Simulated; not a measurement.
**Molecular dynamics of SnClF3 (part 1 of 2)**

SnClF3, SMILES [F][Sn]([F])([F])[Cl], computed with RKS r2SCAN-d3bjatm/def2-SVP.

The geometry comes from this level: PBE0-D4/def2-TZVP. Figures and captions count atoms from 1; the log counts them from 0 in places.

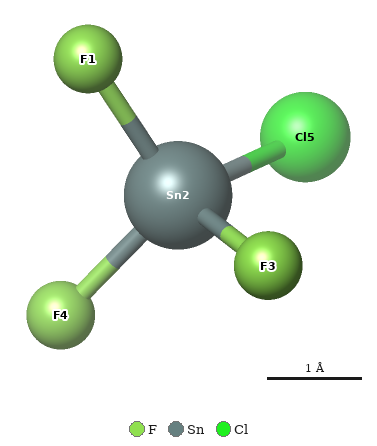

Fig. 1: The structure as given in the input (ball-and-stick view, seen at a tilt; atoms are numbered from 1 in the order of the input). Sticks mark near contacts. Bond lengths as drawn: Cl–Sn 2.26 Å and F–Sn 1.88 Å.

Input file:
```yaml
crystal:
  periodic: [false, false, false]
  atoms:
    - {symbol: F, position_ang: [-0.996350, -0.400447, 1.550594]}
    - {symbol: Sn, position_ang: [0.010300, -0.049345, 0.000035]}
    - {symbol: F, position_ang: [1.757611, -0.670634, 0.318897]}
    - {symbol: F, position_ang: [-0.710735, -1.102618, -1.382542]}
    - {symbol: Cl, position_ang: [-0.010927, 2.149444, -0.528383]}
basis:
  gaussian: {orbitals: def2-SVP}
hamiltonian: {xc: {name: r2SCAN}, dispersion: d3bjatm}
md: {timestep: 1 fs, n_steps: 30, ensemble: nvt_langevin, temperature: 500, initial_velocities: maxwell_boltzmann, friction: 0.01, seed: 828}
```

Command:
```bash
dft run in.yaml --threads 4 --pin off --events-out ev --progress --plain --max-ram 10444MiB
```

What the program printed:
```
Functional definition: r2SCAN
  name "r2SCAN"
  cite "Furness, Kaplan, Ning, Perdew & Sun, J. Phys. Chem. Lett. 11, 8208 (2020) doi:10.1021/acs.jpclett.0c02405"
  cite "Furness, Kaplan, Ning, Perdew & Sun, J. Phys. Chem. Lett. 11, 9248 (2020) doi:10.1021/acs.jpclett.0c03077"
  parent r2scan
  parameter k0 = 0.174
  parameter k1 = 0.065
  parameter a1 = 4.9479
  exchange = r2scan_x(k0 = k0, k1 = k1, a1 = a1)
  correlation = r2scan_c
930 factors; their error is unknown
mean field evaluation 1: about -26489.4596 eV, gradient 5.9e1 eV
mean field evaluation 2: about -26465.7540 eV, gradient 1.3e2 eV
mean field evaluation 4: about -26495.1129 eV, gradient 5.2e0 eV
mean field evaluation 8: about -26495.1929 eV, gradient 2.4e-2 eV
mean field evaluation 16: about -26495.1494 eV, gradient 2.7e-5 eV
mean field -26495.14937108 eV, -973.6787803300 hartree, gradient 2.7e-5 eV, S^2 0.000000; 0 other end points of the search recorded, 0 dependent functions left out
the calculation of the forces begins
reference -26495.14938243 eV, -973.6787807469 hartree; 33, 33 occupied and 53, 53 virtual orbitals, 930 factors
md step     0: t =     0.00 fs  T =   400.0 K  F+E_penalty+E_count = -26495.17522466 eV  E_kin = 0.258520 eV  (26 SCF iters)
these checks for a lower state are left out or cut short: starts, cluster_reference, orbital_swaps, neighbouring_geometries, increment
930 factors; their error is unknown
mean field -26495.16072295 eV, -973.6791975033 hartree, gradient 8.2e-6 eV, S^2 0.000000; 0 other end points of the search recorded, 0 dependent functions left out
the calculation of the forces begins
reference -26495.16073429 eV, -973.6791979203 hartree; 33, 33 occupied and 53, 53 virtual orbitals, 930 factors
md step     1: t =     1.00 fs  T =   439.4 K  F+E_penalty+E_count = -26495.18655125 eV  E_kin = 0.283985 eV  (31 SCF iters)
[... from here on the SCF iterations and repeated set-up lines of each step are left out, up to the last step ...]
md step     2: t =     2.00 fs  T =   480.0 K  F+E_penalty+E_count = -26495.19665295 eV  E_kin = 0.310252 eV  (31 SCF iters)
md step     3: t =     3.00 fs  T =   493.3 K  F+E_penalty+E_count = -26495.20501361 eV  E_kin = 0.318832 eV  (32 SCF iters)
md step     4: t =     4.00 fs  T =   525.2 K  F+E_penalty+E_count = -26495.21098549 eV  E_kin = 0.339422 eV  (31 SCF iters)
md step     5: t =     5.00 fs  T =   551.7 K  F+E_penalty+E_count = -26495.21404448 eV  E_kin = 0.356577 eV  (32 SCF iters)
md step     6: t =     6.00 fs  T =   496.7 K  F+E_penalty+E_count = -26495.21415545 eV  E_kin = 0.321025 eV  (32 SCF iters)
md step     7: t =     7.00 fs  T =   449.4 K  F+E_penalty+E_count = -26495.21193426 eV  E_kin = 0.290463 eV  (32 SCF iters)
md step     8: t =     8.00 fs  T =   406.6 K  F+E_penalty+E_count = -26495.20764529 eV  E_kin = 0.262774 eV  (32 SCF iters)
md step     9: t =     9.00 fs  T =   357.2 K  F+E_penalty+E_count = -26495.20139658 eV  E_kin = 0.230888 eV  (32 SCF iters)
md step    10: t =    10.00 fs  T =   355.7 K  F+E_penalty+E_count = -26495.19298548 eV  E_kin = 0.229921 eV  (32 SCF iters)
md step    11: t =    11.00 fs  T =   314.0 K  F+E_penalty+E_count = -26495.18274983 eV  E_kin = 0.202939 eV  (33 SCF iters)
md step    12: t =    12.00 fs  T =   329.0 K  F+E_penalty+E_count = -26495.17093619 eV  E_kin = 0.212646 eV  (33 SCF iters)
md step    13: t =    13.00 fs  T =   285.9 K  F+E_penalty+E_count = -26495.15863924 eV  E_kin = 0.184809 eV  (33 SCF iters)
md step    14: t =    14.00 fs  T =   230.7 K  F+E_penalty+E_count = -26495.14715308 eV  E_kin = 0.149128 eV  (33 SCF iters)
md step    15: t =    15.00 fs  T =   216.9 K  F+E_penalty+E_count = -26495.13649063 eV  E_kin = 0.140162 eV  (33 SCF iters)
md step    16: t =    16.00 fs  T =   215.2 K  F+E_penalty+E_count = -26495.12730569 eV  E_kin = 0.139096 eV  (29 SCF iters)
md step    17: t =    17.00 fs  T =   220.3 K  F+E_penalty+E_count = -26495.11895722 eV  E_kin = 0.142397 eV  (33 SCF iters)
md step    18: t =    18.00 fs  T =   237.4 K  F+E_penalty+E_count = -26495.11082606 eV  E_kin = 0.153411 eV  (33 SCF iters)
md step    19: t =    19.00 fs  T =   232.1 K  F+E_penalty+E_count = -26495.10341826 eV  E_kin = 0.149975 eV  (33 SCF iters)
md step    20: t =    20.00 fs  T =   315.4 K  F+E_penalty+E_count = -26495.09615768 eV  E_kin = 0.203865 eV  (33 SCF iters)
md step    21: t =    21.00 fs  T =   305.6 K  F+E_penalty+E_count = -26495.08845452 eV  E_kin = 0.197539 eV  (32 SCF iters)
md step    22: t =    22.00 fs  T =   318.6 K  F+E_penalty+E_count = -26495.08071080 eV  E_kin = 0.205897 eV  (32 SCF iters)
md step    23: t =    23.00 fs  T =   297.0 K  F+E_penalty+E_count = -26495.07316588 eV  E_kin = 0.191965 eV  (31 SCF iters)
md step    24: t =    24.00 fs  T =   306.7 K  F+E_penalty+E_count = -26495.06539597 eV  E_kin = 0.198195 eV  (31 SCF iters)
md step    25: t =    25.00 fs  T =   278.3 K  F+E_penalty+E_count = -26495.05688922 eV  E_kin = 0.179849 eV  (31 SCF iters)
md step    26: t =    26.00 fs  T =   301.1 K  F+E_penalty+E_count = -26495.04755681 eV  E_kin = 0.194596 eV  (31 SCF iters)
md step    27: t =    27.00 fs  T =   300.1 K  F+E_penalty+E_count = -26495.03693155 eV  E_kin = 0.193932 eV  (31 SCF iters)
md step    28: t =    28.00 fs  T =   292.5 K  F+E_penalty+E_count = -26495.02584103 eV  E_kin = 0.189045 eV  (31 SCF iters)
md step    29: t =    29.00 fs  T =   266.3 K  F+E_penalty+E_count = -26495.01526594 eV  E_kin = 0.172135 eV  (31 SCF iters)
these checks for a lower state are left out or cut short: starts, cluster_reference, orbital_swaps, neighbouring_geometries, increment
930 factors; their error is unknown
mean field -26494.98017069 eV, -973.6725623305 hartree, gradient 7.8e-6 eV, S^2 0.000000; 0 other end points of the search recorded, 0 dependent functions left out
the calculation of the forces begins
reference -26494.98018202 eV, -973.6725627467 hartree; 33, 33 occupied and 53, 53 virtual orbitals, 930 factors
930 factors; their error is unknown
mean field evaluation 256: about -26494.9802 eV, gradient 5.7e-2 eV
mean field -26494.98017069 eV, -973.6725623305 hartree, gradient 7.7e-6 eV, S^2 0.000000; 1 other end points of the search recorded, 0 dependent functions left out
the calculation of the forces begins
reference -26494.98018202 eV, -973.6725627467 hartree; 33, 33 occupied and 53, 53 virtual orbitals, 930 factors
md step    30: t =    30.00 fs  T =   256.7 K  F+E_penalty+E_count = -26495.00542945 eV  E_kin = 0.165909 eV  (29 SCF iters)
```

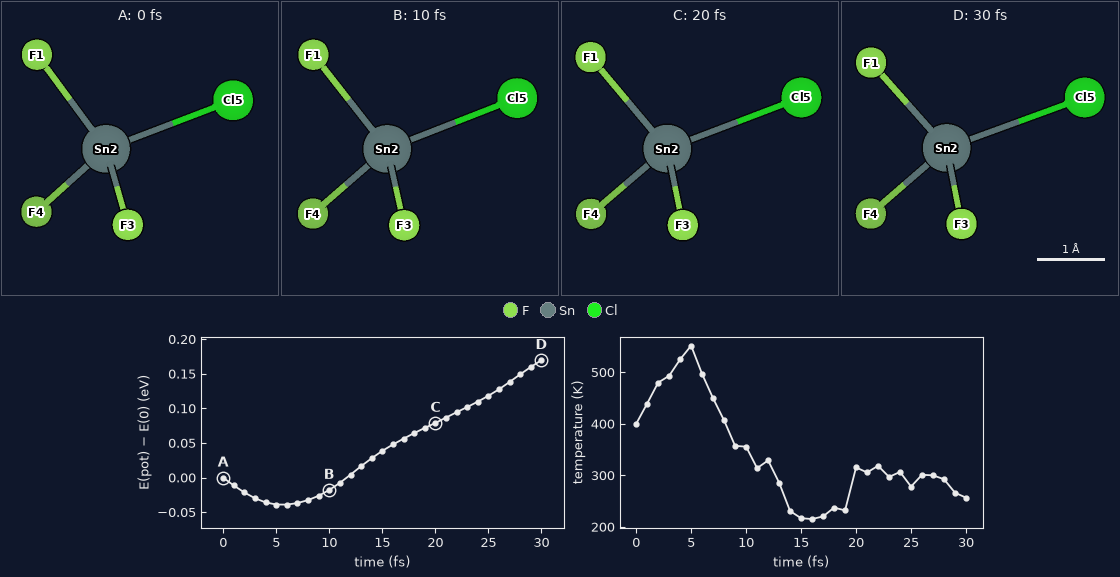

Fig. 2: Frames of the molecular dynamics (ball-and-stick, seen at a tilt) above the curves, on which the letters mark them. The trajectory kept here has 31 frames over 30 fs. The temperature starts at 400 K, ranges from 215 to 552 K and averages 273 K over the second half. The potential energy ends 0.170 eV above its first value. After an unweighted best fit of the last frame on the first, the root-mean-square displacement is 0.13 Å, and Cl5 has moved furthest (0.22 Å).

```
Total energy: -26495.00544078 eV, -973.6734909888 hartree
Atom 0 at    -0.873752    -0.556356     1.573791 Å, force    -0.592809     0.061968     0.736731 eV/Å
Atom 1 at     0.013387    -0.036742    -0.002285 Å, force     0.640365     0.809951    -1.193618 eV/Å
Atom 2 at     1.759548    -0.763589     0.360487 Å, force    -0.167709     0.347900    -0.207203 eV/Å
Atom 3 at    -0.729778    -1.200240    -1.355221 Å, force     0.152259     0.508800     0.223788 eV/Å
Atom 4 at     0.012012     2.330654    -0.589043 Å, force    -0.032106    -1.728620     0.440302 eV/Å
Dipole moment:    -0.056326     0.370595    -0.079526 e Å
```

Trajectory as extended XYZ (Å, eV, eV/Å), 31 frames, from step=0 to step=30:
```
5
Properties=species:S:1:pos:R:3:forces:R:3 step=0 time_fs=0.0 energy=-26495.17522 temperature=400.0
F    -0.9963   -0.4004    1.5506   -0.4860  -0.1634   0.7463
Sn    0.0103   -0.0493    0.0000   -0.0021   0.2338  -0.0563
F     1.7576   -0.6706    0.3189    0.8431  -0.2931   0.1523
F    -0.7107   -1.1026   -1.3825   -0.3482  -0.5019  -0.6682
Cl   -0.0109    2.1494   -0.5284   -0.0067   0.7245  -0.1741
5
Properties=species:S:1:pos:R:3:forces:R:3 step=1 time_fs=1.0 energy=-26495.18655 temperature=439.4
F    -0.9943   -0.4076    1.5564   -0.3833  -0.1182   0.5814
Sn    0.0115   -0.0490   -0.0008   -0.2162   0.2363  -0.0275
F     1.7547   -0.6754    0.3195    0.8979  -0.3027   0.1555
F    -0.7125   -1.1070   -1.3846   -0.2935  -0.4124  -0.5655
Cl   -0.0138    2.1566   -0.5275   -0.0049   0.5970  -0.1438
5
Properties=species:S:1:pos:R:3:forces:R:3 step=2 time_fs=2.0 energy=-26495.19665 temperature=480.0
F    -0.9922   -0.4150    1.5623   -0.2807  -0.0704   0.4143
Sn    0.0127   -0.0483   -0.0017   -0.4090   0.2020  -0.0096
F     1.7526   -0.6803    0.3208    0.9191  -0.2999   0.1521
F    -0.7147   -1.1122   -1.3869   -0.2266  -0.3051  -0.4417
Cl   -0.0166    2.1641   -0.5268   -0.0028   0.4735  -0.1151
5
Properties=species:S:1:pos:R:3:forces:R:3 step=3 time_fs=3.0 energy=-26495.20501 temperature=493.3
F    -0.9894   -0.4226    1.5682   -0.1842  -0.0226   0.2550
Sn    0.0137   -0.0472   -0.0029   -0.5408   0.1389   0.0145
F     1.7521   -0.6857    0.3215    0.8865  -0.2768   0.1386
F    -0.7168   -1.1179   -1.3892   -0.1608  -0.1976  -0.3195
Cl   -0.0195    2.1717   -0.5262   -0.0006   0.3581  -0.0886
5
Properties=species:S:1:pos:R:3:forces:R:3 step=4 time_fs=4.0 energy=-26495.21099 temperature=525.2
F    -0.9863   -0.4304    1.5735   -0.0997   0.0228   0.1130
Sn    0.0145   -0.0458   -0.0042   -0.6182   0.0629   0.0396
F     1.7524   -0.6919    0.3213    0.8171  -0.2387   0.1188
F    -0.7183   -1.1240   -1.3913   -0.1010  -0.0960  -0.2076
Cl   -0.0228    2.1793   -0.5256    0.0018   0.2489  -0.0638
5
Properties=species:S:1:pos:R:3:forces:R:3 step=5 time_fs=5.0 energy=-26495.21404 temperature=551.7
F    -0.9831   -0.4388    1.5784   -0.0213   0.0683  -0.0201
Sn    0.0152   -0.0444   -0.0054   -0.6875  -0.0154   0.0548
F     1.7530   -0.6983    0.3208    0.7446  -0.1984   0.0986
F    -0.7198   -1.1305   -1.3932   -0.0403   0.0080  -0.0949
Cl   -0.0260    2.1871   -0.5254    0.0045   0.1376  -0.0384
5
Properties=species:S:1:pos:R:3:forces:R:3 step=6 time_fs=6.0 energy=-26495.21416 temperature=496.7
F    -0.9804   -0.4469    1.5830    0.0535   0.1140  -0.1471
Sn    0.0161   -0.0429   -0.0066   -0.7482  -0.0933   0.0704
F     1.7538   -0.7045    0.3205    0.6685  -0.1565   0.0780
F    -0.7216   -1.1373   -1.3944    0.0186   0.1089   0.0121
Cl   -0.0288    2.1951   -0.5256    0.0076   0.0268  -0.0133
5
Properties=species:S:1:pos:R:3:forces:R:3 step=7 time_fs=7.0 energy=-26495.21193 temperature=449.4
F    -0.9786   -0.4543    1.5873    0.1267   0.1592  -0.2707
Sn    0.0169   -0.0415   -0.0077   -0.7815  -0.1655   0.1035
F     1.7553   -0.7104    0.3205    0.5744  -0.1084   0.0546
F    -0.7236   -1.1436   -1.3949    0.0695   0.1967   0.1017
Cl   -0.0309    2.2030   -0.5262    0.0109  -0.0820   0.0111
5
Properties=species:S:1:pos:R:3:forces:R:3 step=8 time_fs=8.0 energy=-26495.20764 temperature=406.6
F    -0.9769   -0.4613    1.5915    0.1932   0.2018  -0.3833
Sn    0.0176   -0.0403   -0.0086   -0.7904  -0.2216   0.1450
F     1.7574   -0.7162    0.3203    0.4725  -0.0578   0.0303
F    -0.7258   -1.1494   -1.3945    0.1106   0.2689   0.1722
Cl   -0.0324    2.2108   -0.5271    0.0141  -0.1913   0.0358
```

Timing: the run behind this (5 atoms in its input) took 43 s of wall time on 4 threads of Arm Neoverse V2. The host was shared, so the time is rough. The program was a development build.
